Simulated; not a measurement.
**C2H3F2NOSi: a spread of methods and bases**

How do the results and run time of C2H3F2NOSi respond when the settings are drawn wide?

Method: the settings change from run to run; program: unnamed code, Gaussian basis.

## 1. The geometry

An earlier PBE0-D4 in a triple-zeta def2 set relaxation fixed the geometry.

SMILES `CO[Si](F)(F)C#N`, 10 atoms, charge 0, spin multiplicity 1.

Atoms are counted from 1 here; the program's logs count them from 0.

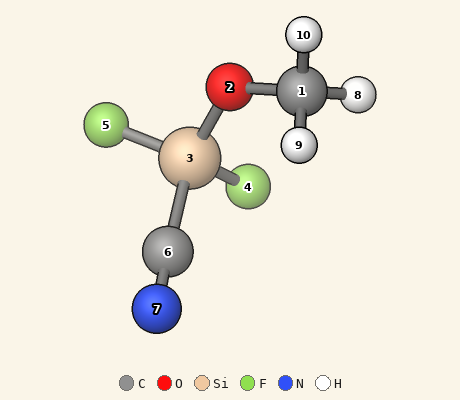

The geometry (carbon grey, oxygen red, silicon light orange, fluorine green, nitrogen blue, hydrogen white); atoms are numbered from 1 in the order of the file.

## 2. B2GP-PLYP/pcseg-2

This run has charge +1, multiplicity 2, high accuracy.

in.yaml

```yaml
crystal:
  periodic: [false, false, false]
  atoms:
    - {symbol: C, position_ang: [0.515269, -1.139846, 1.016949]}
    - {symbol: O, position_ang: [0.701604, -0.644633, -0.300023]}
    - {symbol: Si, position_ang: [-0.227905, 0.351446, -1.126145]}
    - {symbol: F, position_ang: [-1.649579, -0.244793, -1.437411]}
    - {symbol: F, position_ang: [0.479918, 0.694472, -2.479937]}
    - {symbol: C, position_ang: [-0.509556, 1.906343, -0.192425]}
    - {symbol: N, position_ang: [-0.666498, 2.848451, 0.449100]}
    - {symbol: H, position_ang: [-0.313781, -1.849965, 1.044792]}
    - {symbol: H, position_ang: [0.320957, -0.324448, 1.718605]}
    - {symbol: H, position_ang: [1.432671, -1.648327, 1.309294]}
basis:
  gaussian: {orbitals: pcseg-2}
total_charge: 1
magnetization: {spin_polarized: true, initial_magnetization: 1}
hamiltonian: {xc: {name: B2GP-PLYP}}
accuracy: high
output: {forces: true}
```

Command:

```bash
$ dft run in.yaml --threads 4 --pin off --events-out ev --progress --plain --max-ram 10444MiB
```

The program printed, cut to the lines that bear on the results:

```text
Functional definition: B2GP-PLYP
  name "B2GP-PLYP"
  cite "Karton, Tarnopolsky, Lamère, Schatz & Martin, J. Phys. Chem. A 112, 12868 (2008) doi:10.1021/jp801805p"
  cite "Becke, Phys. Rev. A 38, 3098 (1988) doi:10.1103/PhysRevA.38.3098"
  cite "Lee, Yang & Parr, Phys. Rev. B 37, 785 (1988) doi:10.1103/PhysRevB.37.785"
[...]
4610 factors; integrals over basis functions are off by at most 1.4e-8 eV
[...]
mean field -18940.56278652 eV, -696.0528440302 hartree, gradient 9.7e-8 eV, S^2 0.760574; 4 other end points of the search recorded, 0 dependent functions left out
11 core orbitals not correlated: weight in the atoms' cores, before any rotation towards them, 1.000 or more for the frozen orbitals, at most 0.000 for the correlated occupied ones
reference -18940.56280802 eV, -696.0528448203 hartree; 20, 19 occupied and 225, 226 virtual orbitals, 4610 factors
second order -39.82428346 eV of doubles, -0.00000000 eV of singles
[...]
Total energy: -18954.89955007 eV, -696.5797103727 hartree
Atom 0 at     0.515269    -1.139846     1.016949 Å, force     2.294646    -0.173712    -0.669944 eV/Å
Atom 1 at     0.701604    -0.644633    -0.300023 Å, force     1.565154    -2.830179     3.646001 eV/Å
Atom 2 at    -0.227905     0.351446    -1.126145 Å, force    -3.884661     4.426260    -4.217705 eV/Å
Atom 3 at    -1.649579    -0.244793    -1.437411 Å, force     1.135220    -0.333605     0.616134 eV/Å
Atom 4 at     0.479918     0.694472    -2.479937 Å, force    -0.016295    -0.559399     1.011073 eV/Å
Atom 5 at    -0.509556     1.906343    -0.192425 Å, force     0.776565    -1.962672    -0.586559 eV/Å
Atom 6 at    -0.666498     2.848451     0.449100 Å, force    -0.213573     1.078283     0.679498 eV/Å
Atom 7 at    -0.313781    -1.849965     1.044792 Å, force    -0.812162    -0.022934    -0.173686 eV/Å
Atom 8 at     0.320957    -0.324448     1.718605 Å, force    -0.656331     0.367614    -0.064560 eV/Å
Atom 9 at     1.432671    -1.648327     1.309294 Å, force    -0.188562     0.010344    -0.240250 eV/Å
Dipole moment:     0.541729    -1.264308     1.067662 e Å
```

It took 1.9 min on 4 threads of Intel Xeon at 2.60GHz, shared host; peak memory 2.6 GiB.

Largest force 7.244 eV/Å, ⟨S²⟩ 0.761.

## 3. wB97X-V/aug-pcseg-2

Changes to in.yaml since step 2:

```diff
@@ -14,7 +14,4 @@
 basis:
-  gaussian: {orbitals: pcseg-2}
-total_charge: 1
-magnetization: {spin_polarized: true, initial_magnetization: 1}
-hamiltonian: {xc: {name: B2GP-PLYP}}
-accuracy: high
+  gaussian: {orbitals: aug-pcseg-2}
+hamiltonian: {xc: {name: wB97X-V}}
 output: {forces: true}
```

Same command.

The program printed, cut to the lines that bear on the results:

```text
Functional definition: wB97X-V
  name "wB97X-V"
  cite "Mardirossian & Head-Gordon, Phys. Chem. Chem. Phys. 16, 9904 (2014) doi:10.1039/C3CP54374A"
  cite "Becke, J. Chem. Phys. 107, 8554 (1997) doi:10.1063/1.475007"
  cite "Vydrov & Van Voorhis, J. Chem. Phys. 133, 244103 (2010) doi:10.1063/1.3521275"
[...]
      + integral(e_c_pw_opposite_spin*poly(b97_u_opposite, cos0, cos1)) + vv10(b, c)
1697 factors; their error is unknown
686 factors; integrals over basis functions are off by at most 3.8e-5 eV
[...]
mean field -18975.98094904 eV, -697.3544374954 hartree, gradient 2.1e-5 eV, S^2 0.000000; 0 other end points of the search recorded, 0 dependent functions left out
[...]
reference -18975.98094559 eV, -697.3544373685 hartree; 31, 31 occupied and 364, 364 virtual orbitals, 1697 factors
Total energy: -18975.98094559 eV, -697.3544373685 hartree
Atom 0 at     0.515269    -1.139846     1.016949 Å, force    -0.005147    -0.118203     0.252424 eV/Å
Atom 1 at     0.701604    -0.644633    -0.300023 Å, force     0.053879     0.040723    -0.174431 eV/Å
Atom 2 at    -0.227905     0.351446    -1.126145 Å, force     0.072521    -0.083982    -0.007489 eV/Å
Atom 3 at    -1.649579    -0.244793    -1.437411 Å, force    -0.149045    -0.064044    -0.017433 eV/Å
Atom 4 at     0.479918     0.694472    -2.479937 Å, force     0.069064     0.053879    -0.146634 eV/Å
Atom 5 at    -0.509556     1.906343    -0.192425 Å, force    -0.041314     0.240399     0.159675 eV/Å
Atom 6 at    -0.666498     2.848451     0.449100 Å, force     0.011708    -0.083595    -0.060401 eV/Å
Atom 7 at    -0.313781    -1.849965     1.044792 Å, force    -0.007084    -0.001056    -0.009725 eV/Å
Atom 8 at     0.320957    -0.324448     1.718605 Å, force    -0.001665     0.018429    -0.003188 eV/Å
Atom 9 at     1.432671    -1.648327     1.309294 Å, force    -0.002919    -0.002550     0.007203 eV/Å
Dipole moment:     0.131787    -0.603098     0.233211 e Å
```

It took 20 s on 4 threads of Intel Xeon at 2.60GHz, shared host; peak memory 2.5 GiB.

Largest force 0.292 eV/Å, dipole 3.17 D.

## 4. revPBE0/def2-TZVPP

Options: coordinates scaled by 1.12, density fitting with cc-pVTZ-jkfit, D4 dispersion, relativity set to scalar, high accuracy.

in.yaml

```yaml
crystal:
  periodic: [false, false, false]
  atoms:
    - {symbol: C, position_ang: [0.577101, -1.276628, 1.138983]}
    - {symbol: O, position_ang: [0.785797, -0.721989, -0.336025]}
    - {symbol: Si, position_ang: [-0.255254, 0.393620, -1.261282]}
    - {symbol: F, position_ang: [-1.847529, -0.274168, -1.609900]}
    - {symbol: F, position_ang: [0.537509, 0.777809, -2.777529]}
    - {symbol: C, position_ang: [-0.570702, 2.135104, -0.215516]}
    - {symbol: N, position_ang: [-0.746477, 3.190265, 0.502992]}
    - {symbol: H, position_ang: [-0.351435, -2.071961, 1.170167]}
    - {symbol: H, position_ang: [0.359472, -0.363382, 1.924837]}
    - {symbol: H, position_ang: [1.604591, -1.846126, 1.466409]}
basis:
  gaussian: {orbitals: def2-TZVPP, fitting: {mean_field: cc-pVTZ-jkfit}}
hamiltonian: {xc: {name: revPBE0}, dispersion: d4, pseudopotentials: {relativity: scalar}}
accuracy: high
output: {forces: true}
```

Same command.

The program printed, cut to the lines that bear on the results:

```text
Functional definition: revPBE0
  name "revPBE0"
  cite "Zhang & Yang, Phys. Rev. Lett. 80, 890 (1998) doi:10.1103/PhysRevLett.80.890"
  cite "Adamo & Barone, J. Chem. Phys. 110, 6158 (1999) doi:10.1063/1.478522"
  cite "Perdew, Burke & Ernzerhof, Phys. Rev. Lett. 77, 3865 (1996) doi:10.1103/PhysRevLett.77.3865"
[...]
685 factors; integrals over basis functions are off by at most 9.9e-1 eV
[...]
mean field -18991.91908213 eV, -697.9401530833 hartree, gradient 8.1e-8 eV, S^2 0.000000; 0 other end points of the search recorded, 0 dependent functions left out
[...]
reference -18991.91908599 eV, -697.9401532249 hartree; 31, 31 occupied and 239, 239 virtual orbitals, 685 factors
Total energy: -18992.39456485 eV, -697.9576267508 hartree
Relativity: scalar
Atom 0 at     0.577101    -1.276628     1.138983 Å, force    -0.436324     0.108148     0.381311 eV/Å
Atom 1 at     0.785797    -0.721989    -0.336025 Å, force    -2.478673     1.412742     0.444195 eV/Å
Atom 2 at    -0.255254     0.393620    -1.261282 Å, force     0.108558    -1.148292    -0.301015 eV/Å
Atom 3 at    -1.847529    -0.274168    -1.609900 Å, force     4.062473     1.739883     0.834657 eV/Å
Atom 4 at     0.537509     0.777809    -2.777529 Å, force    -2.096838    -1.046240     4.033376 eV/Å
Atom 5 at    -0.570702     2.135104    -0.215516 Å, force    -1.043807     6.355246     4.439048 eV/Å
Atom 6 at    -0.746477     3.190265     0.502992 Å, force     1.489999    -8.922053    -6.057050 eV/Å
Atom 7 at    -0.351435    -2.071961     1.170167 Å, force     2.391963     2.135411    -0.317121 eV/Å
Atom 8 at     0.359472    -0.363382     1.924837 Å, force     0.572371    -2.246050    -2.221527 eV/Å
Atom 9 at     1.604591    -1.846126     1.466409 Å, force    -2.569720     1.611204    -1.235875 eV/Å
Dipole moment:     0.175387    -0.655576     0.403322 e Å
```

Wall time 4.6 s (4 threads of Intel Xeon at 2.60GHz, shared host).

Largest force 10.886 eV/Å, dipole 3.79 D.

## 5. LC-wPBE/6-31G*

Set apart from the defaults: charge -1, multiplicity 2.

in.yaml

```yaml
crystal:
  periodic: [false, false, false]
  atoms:
    - {symbol: C, position_ang: [0.515269, -1.139846, 1.016949]}
    - {symbol: O, position_ang: [0.701604, -0.644633, -0.300023]}
    - {symbol: Si, position_ang: [-0.227905, 0.351446, -1.126145]}
    - {symbol: F, position_ang: [-1.649579, -0.244793, -1.437411]}
    - {symbol: F, position_ang: [0.479918, 0.694472, -2.479937]}
    - {symbol: C, position_ang: [-0.509556, 1.906343, -0.192425]}
    - {symbol: N, position_ang: [-0.666498, 2.848451, 0.449100]}
    - {symbol: H, position_ang: [-0.313781, -1.849965, 1.044792]}
    - {symbol: H, position_ang: [0.320957, -0.324448, 1.718605]}
    - {symbol: H, position_ang: [1.432671, -1.648327, 1.309294]}
basis:
  gaussian: {orbitals: "6-31G*"}
total_charge: -1
magnetization: {spin_polarized: true, initial_magnetization: 1}
hamiltonian: {xc: {name: LC-wPBE}}
output: {forces: true}
```

The command is unchanged.

The program printed, cut to the lines that bear on the results:

```text
Functional definition: LC-wPBE
  name "LC-wPBE"
  cite "Vydrov & Scuseria, J. Chem. Phys. 125, 234109 (2006) doi:10.1063/1.2409292"
  cite "Heyd & Scuseria, J. Chem. Phys. 120, 7274 (2004) doi:10.1063/1.1668634"
  cite "Ernzerhof & Perdew, J. Chem. Phys. 109, 3313 (1998) doi:10.1063/1.476928"
  cite "Perdew, Burke & Ernzerhof, Phys. Rev. Lett. 77, 3865 (1996) doi:10.1103/PhysRevLett.77.3865"
  parent pbe
[...]
1227 factors; their error is unknown
399 factors; integrals over basis functions are off by at most 1.1e-5 eV
[...]
mean field -18963.64388055 eV, -696.9010585909 hartree, gradient 3.8e-6 eV, S^2 0.756235; 2 other end points of the search recorded, 0 dependent functions left out
[...]
reference -18963.64388056 eV, -696.9010585911 hartree; 32, 31 occupied and 83, 84 virtual orbitals, 1227 factors
Total energy: -18963.64388056 eV, -696.9010585911 hartree
Atom 0 at     0.515269    -1.139846     1.016949 Å, force     0.032696     0.564099    -0.873678 eV/Å
Atom 1 at     0.701604    -0.644633    -0.300023 Å, force     1.821347    -2.181283     0.842978 eV/Å
Atom 2 at    -0.227905     0.351446    -1.126145 Å, force    -1.629803     5.364875     4.189256 eV/Å
Atom 3 at    -1.649579    -0.244793    -1.437411 Å, force    -1.410355    -1.260560    -1.336459 eV/Å
Atom 4 at     0.479918     0.694472    -2.479937 Å, force     1.004285    -0.877529    -2.243947 eV/Å
Atom 5 at    -0.509556     1.906343    -0.192425 Å, force     1.203716    -6.981038    -4.256843 eV/Å
Atom 6 at    -0.666498     2.848451     0.449100 Å, force    -0.930984     5.504714     3.664909 eV/Å
Atom 7 at    -0.313781    -1.849965     1.044792 Å, force    -0.134660    -0.069444     0.046808 eV/Å
Atom 8 at     0.320957    -0.324448     1.718605 Å, force    -0.134611     0.102879    -0.082786 eV/Å
Atom 9 at     1.432671    -1.648327     1.309294 Å, force     0.178370    -0.166714     0.049762 eV/Å
Dipole moment:     0.314984    -1.497557    -0.161364 e Å
```

It took 5.5 s on 4 threads of Intel Xeon at 2.60GHz, shared host.

Largest force 8.265 eV/Å, ⟨S²⟩ 0.756.

(Continued in part 2 of 2.)
